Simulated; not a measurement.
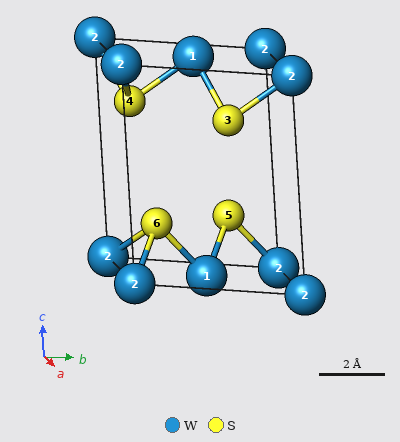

Fig. 1: The input geometry (ball-and-stick view of the cell of the calculation, seen slightly off an axis; atoms are numbered from 1 in the order of the input). An atom can appear more than once, as a periodic image. Near neighbours in the periodic cell (some may lie outside the picture): W has 6 S at 2.41 Å; S has 3 W at 2.41 Å.

## WS₂: single-point calculation

The run: single-point calculation of WS₂ (R3m, 6 atoms in the cell). Method and program: DFT r2SCAN, scalar-relativistic, plane waves, PAW, no spin polarisation.

The structure derives from an entry of the Crystallography Open Database. It belongs to a series of runs on one base structure; here: the relaxed cell repeated 2 times. Figures and captions count atoms from 1; the log counts them from 0 in places.

## Input
```yaml
crystal:
  lattice:
    - [-3.1822635138, 0.0, 0.0]
    - [0.0, 5.5118420889, 0.0]
    - [1.5911317569, -0.9186403482, -6.5478538018]
  atoms:
    - { symbol: W, position: [0.5010111409, 0.500337047, 0.0020222817] }
    - { symbol: W, position: [0.0010111409, 0.000337047, 0.0020222817] }
    - { symbol: S, position: [0.88196606, 0.62732202, 0.76393212] }
    - { symbol: S, position: [0.38196606, 0.12732202, 0.76393212] }
    - { symbol: S, position: [0.1200727993, 0.7066909331, 0.2401455986] }
    - { symbol: S, position: [0.6200727993, 0.2066909331, 0.2401455986] }
basis:
  ecutwfc: 500
kpoints:
  mp_grid: { grid: [10, 6, 10] }
hamiltonian:
  xc: r2scan
scf:
  occupations: { method: gaussian, width: 0.05 }
output:
  forces: true
  stress: true
  eigenvalues: true
  write_density: true
  write_potential: true
  elf: true
  volumetric_format: npy
```

Hardware: 2 threads of Intel Xeon @ 2.50GHz (Skylake/Cascade Lake), 189 GiB of memory available, shared host.

Command:
```bash
dft run input.yaml --threads 2 --pin off --max-ram 5120MiB --backend cpu --events-out ev --progress --plain --runs-dir out
```

## What the program printed
```
Engine: dft, x86_64-unknown-linux-gnu
Pseudopotentials: kind: paw
Pseudopotential: W, paw, valence charge 14, recommended cutoff 500 eV (meta_gga), W.paw
Pseudopotential: S, paw, valence charge 6, recommended cutoff 500 eV (meta_gga), S.paw
Functional definition: r2SCAN
  parameter k0 = 0.174
  parameter k1 = 0.065
  parameter a1 = 4.9479
  exchange = r2scan_x(k0 = k0, k1 = k1, a1 = a1)
  correlation = r2scan_c
Crystal: 6 atoms, lattice volume = 114.850 Å³
Basis set: ecut = 500 eV, 2885 PW (Γ), exchange–correlation on 96×180×200 points (64 copies of the dense FFT grid, shifted against one another)
Bands: 32, of which v1, the nominal top of the filled ones, is band 26 counted from 1 (25 counted from 0)
Symmetry: 4 space group operations
Space group: R3m (ITA 160), of the structure as read, at distance tolerance 4.9e-5 Å
k-points: 172 of 600 (time reversal used)
Non-local potential: W, projectors of the file, l = 0: 3, l = 1: 2, l = 2: 2, l = 3: 1
Non-local potential: S, projectors of the file, l = 0: 2, l = 1: 2, l = 2: 2
PAW form: soft (Blöchl's): semilocal exchange-correlation on the pseudo side does not see the compensation charge
PAW frozen core: W, regenerated for the run's functional (the file was generated under x = pbe(κ = 0.804, μ = 0.2195149727645171), c = pbe(β = 0.06672455060314922))
PAW frozen core: S, regenerated for the run's functional (the file was generated under x = pbe(κ = 0.804, μ = 0.2195149727645171), c = pbe(β = 0.06672455060314922))
PAW one-centre angular grid: W, 590 points (default); XC on 160 Gauss nodes
PAW one-centre angular grid: S, 302 points (default); XC on 160 Gauss nodes
Initial density: superposition of atomic densities (neutral atoms: chi_scale 0, normalization atom), corrected by the library's trained network
Initial wavefunctions: pseudopotential atomic-orbital guess
Functional: x = r2scan, c = r2scan; τ floored in thin density (d = 2e-4 eV/Å³)
SCF iter   1: F=—  HF=-24423.158756 eV  |F-HF|=—  |Δ(HF+E_count)|=         —  Δρ=7.96e-3  dr2=6.21e-2  dr2_τ=1.68e-1  ethr=1.77e-3  ⟨swp⟩=6.7  Hψ=26232  notcnv=0
preconditioner: auto → Resta (q_TF=auto, 2.391 Å⁻¹)  ε∞=6.6  [insulator: Δε(μ)=1.401 eV  Ē_g=8.768 eV  σ=0.050 eV  W_gap=1.00  n_scr=30 (ndim 8)  ℏωp=20.8 eV  f_vac=0.058  D(μ)=0.00/eV (n_scr^D=0)  ε∞_Penn≈6.6]
SCF iter   2: F=—  HF=-24423.293142 eV  |F-HF|=—  |Δ(HF+E_count)|=   1.34e-1  Δρ=4.48e-3  dr2=1.36e-2  dr2_τ=2.83e-3  ethr=1.19e-4  ⟨swp⟩=2.0  Hψ=10758  notcnv=0  defer=262
SCF iter   3: F=—  HF=-24423.297504 eV  |F-HF|=—  |Δ(HF+E_count)|=   4.36e-3  Δρ=2.69e-3  dr2=3.40e-3  dr2_τ=3.70e-4  ethr=2.61e-5  ⟨swp⟩=2.3  Hψ=7078  notcnv=0  defer=262
SCF iter   4: F=—  HF=-24423.301348 eV  |F-HF|=—  |Δ(HF+E_count)|=   3.84e-3  Δρ=2.05e-4  dr2=4.98e-5  dr2_τ=6.09e-6  ethr=6.53e-6  ⟨swp⟩=2.0  Hψ=9370  notcnv=0  defer=262
SCF iter   5: F=—  HF=-24423.301368 eV  |F-HF|=—  |Δ(HF+E_count)|=   2.09e-5  Δρ=6.61e-5  dr2=1.11e-5  dr2_τ=4.84e-7  ethr=9.57e-8  ⟨swp⟩=2.0  Hψ=7910  notcnv=0  defer=262
SCF iter   6: F=—  HF=-24423.301372 eV  |F-HF|=—  |Δ(HF+E_count)|=   3.87e-6  Δρ=1.77e-5  dr2=8.31e-7  dr2_τ=2.34e-8  ethr=2.14e-8  ⟨swp⟩=2.0  Hψ=8201  notcnv=0  defer=262
SCF iter   7: F=-24423.301373 eV  HF=-24423.301373 eV  |F-HF|=4.10e-9  |Δ(HF+E_count)|=   2.94e-7  Δρ=5.12e-6  dr2=3.67e-8  dr2_τ=5.88e-9  ethr=1.92e-10  ⟨swp⟩=16.0  Hψ=48380  notcnv=0
SCF 1 converged in 7 iterations: F = -24423.301373 eV  dr2 = 3.67e-8
  greatest PAW one-centre occupation: 0.999 electrons in one spin orbital (limit 2), on the W atom at site 1 (counted from 0), in its partial waves of l = 0
SCF converged after 7 iterations
Free energy (F): -24423.301373 eV
Harris-Foulkes:  -24423.301373 eV  (|F-HF|=4.10e-9)
Internal energy: -24423.301373 eV  (E = F + TS)
E sigma→0 (E₀):  -24423.301373 eV
Fermi energy:    10.932700 eV
--- Per-component energies (eV) ---
  E_band       = -477.261587
  E_kinetic    = 1332.604439
  E_local      = -4075.594285  (includes V_loc(G=0)·N_el)
  E_nonlocal   = 115.473162
  E_hartree    = 1646.221649
  E_xc         = -866.373067
  E_vxc        = -899.648439  (∫ρ·V_xc dr)
  E_paw        = -19624.363584  (= ΣΔE_a)
  E_vpaw       = -287.146412  (= ΣTr[D̂ρ^β])
  E_aug_tail   = -0.000096  (compensation charges beyond the density's cutoff)
  E_vtau       = 44.610972  (kinetic-family band-sum trace: ∫τ·v_τ [+ j·A + Jᵃ·Aᵃ] dr)
  E_ewald      = -2949.654625
  E_core_change = -1.614965  (= ΣΔE_core)
  E_smearing   = -0.000000  (= −TS)
  E_closure    = 0.000000  (closes the sum)
  Σ components = -24423.301373   (vs F -24423.301373, Δ=0.00e0)
--- Forces (eV/Å), atoms counted from 1 ---
  atom   1  W      0.00000000     0.00001092    -0.00004235
  atom   2  W      0.00000000     0.00001092    -0.00004235
  atom   3  S      0.00000000    -0.00000479    -0.00069451
  atom   4  S      0.00000000    -0.00000479    -0.00069451
  atom   5  S      0.00000000    -0.00000096     0.00073862
  atom   6  S      0.00000000    -0.00000096     0.00073862
  max |Σ_I F_I| component: 1.03e-5 eV/Å
--- Stress (GPa, compression-positive) ---
       -0.000752       0.000000       0.000000
        0.000000       0.001568       0.000012
        0.000000       0.000012       0.016275
  P = ⅓ Tr σ = 0.0057 GPa (0.057 kbar)
--- Band table (eV; the first three rows and the last of 172) ---
  k-point 0: bands = ["-66.1944", "-66.1757", "-30.0294", "-29.8293", "-29.7614", "-29.7574", "-29.6736", "-29.6736", "-5.8581", "-3.9614", "-3.6335", "-3.2967", "2.7604", "2.8948", "4.3766", "4.9672", "6.0416", "6.6288", "6.6288", "7.6225", "7.9046", "7.9047", "8.3056", "8.3203", "8.6584", "9.3057", "12.7006", "12.7461", "12.7461", "12.9593", "12.9593", "13.0855"]
  k-point 1: bands = ["-66.1944", "-66.1757", "-30.0294", "-29.8293", "-29.7614", "-29.7574", "-29.6736", "-29.6736", "-5.8493", "-3.9801", "-3.6303", "-3.3007", "2.8109", "2.9004", "4.3673", "4.9840", "6.0448", "6.6282", "6.6282", "7.5865", "7.9060", "7.9060", "8.0922", "8.2975", "8.6720", "9.4822", "12.6982", "12.7495", "12.7495", "12.9539", "12.9539", "13.0974"]
  k-point 2: bands = ["-66.1945", "-66.1757", "-30.0294", "-29.8293", "-29.7614", "-29.7574", "-29.6737", "-29.6736", "-5.8256", "-4.0294", "-3.6212", "-3.3118", "2.9153", "2.9494", "4.3427", "5.0296", "6.0534", "6.6264", "6.6264", "7.4940", "7.6536", "7.9096", "7.9096", "8.2764", "8.7042", "9.7785", "12.6921", "12.7587", "12.7587", "12.9393", "12.9393", "13.1260"]
  k-point 171: bands = ["-66.1757", "-66.1757", "-30.0294", "-30.0294", "-29.7614", "-29.7614", "-29.7575", "-29.7575", "-3.6213", "-3.6092", "-3.3264", "-3.3118", "2.9153", "2.9342", "4.3116", "4.3427", "5.0296", "5.0901", "6.0534", "6.0642", "7.3809", "7.4940", "8.2502", "8.2764", "8.7042", "8.7389", "12.6850", "12.6921", "13.1261", "13.1562", "13.9977", "14.1068"]
```

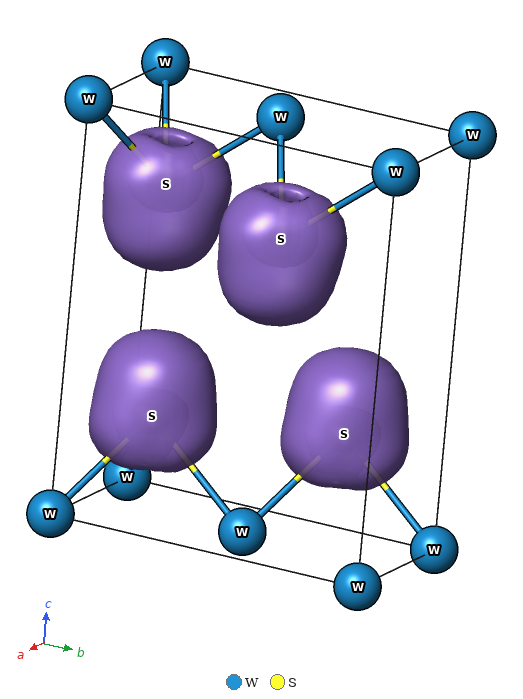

Fig. 2: Isosurface of the electron localisation function at 0.75 (purple), seen slightly off an axis. Core shells and regions of very low density are left out. Sticks mark near contacts. The outline is the calculation cell. Values along the shortest contacts: W–S (2.41 Å): the ELF is about 0.50 at the midpoint. Core electrons are frozen (PAW), so the fields are smoothed inside the atomic spheres.

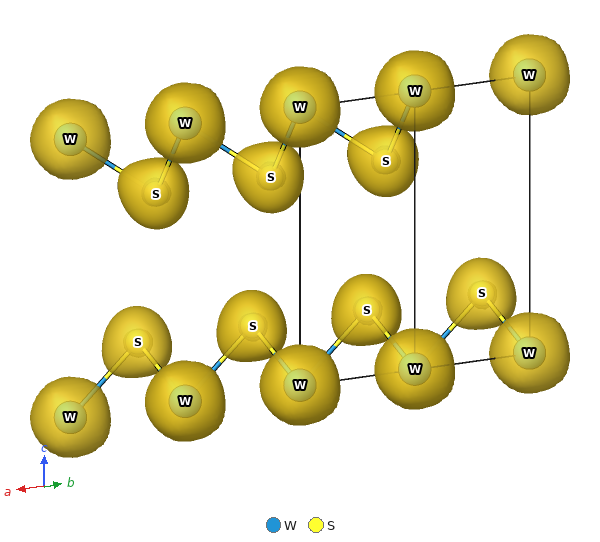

Fig. 3: Isosurface of the valence electron density at 0.8 e/Å³ (yellow), seen along [110]. Sticks mark near contacts. The outline is the calculation cell. At this value the density breaks into separate islands; it holds about 55 % of the electrons treated as valence (semicore included). It is pinched off along the W–S (2.41 Å) contacts. On the grid the lowest density along these lines, outside the cores, is 0.63 e/Å³ (W–S, 2.41 Å).

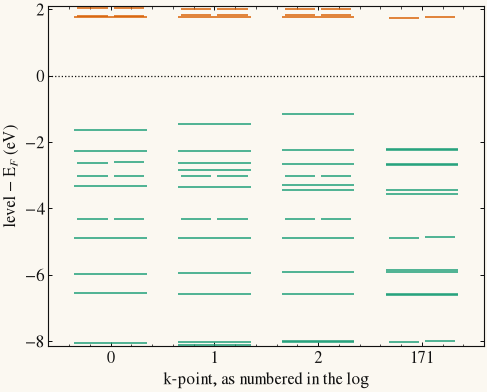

Fig. 4: Kohn–Sham levels near the Fermi level (dotted) at the few k-points that the log prints; levels within 0.02 eV of each other stand side by side. Among these points the highest filled and lowest empty levels are 2.91 eV apart; the gap on the full mesh, 1.42 eV, has an edge at a point that isn't printed.

## Key numbers

```tsv
quantity	value
outcome	converged
space group (tolerance 0.01 Å)	R3m (160)
electrons treated	52
free energy	−24423.3014 eV
Fermi energy	10.933 eV
gap on the k-point mesh	1.42 eV
pressure	0.01 GPa
largest force (length of the vector)	0.001 eV/Å
wall time	2.2 min (CPU time 4.4 min)
peak memory	0.96 GiB
```

## Notes

Spin–orbit coupling is left out, which matters for W.
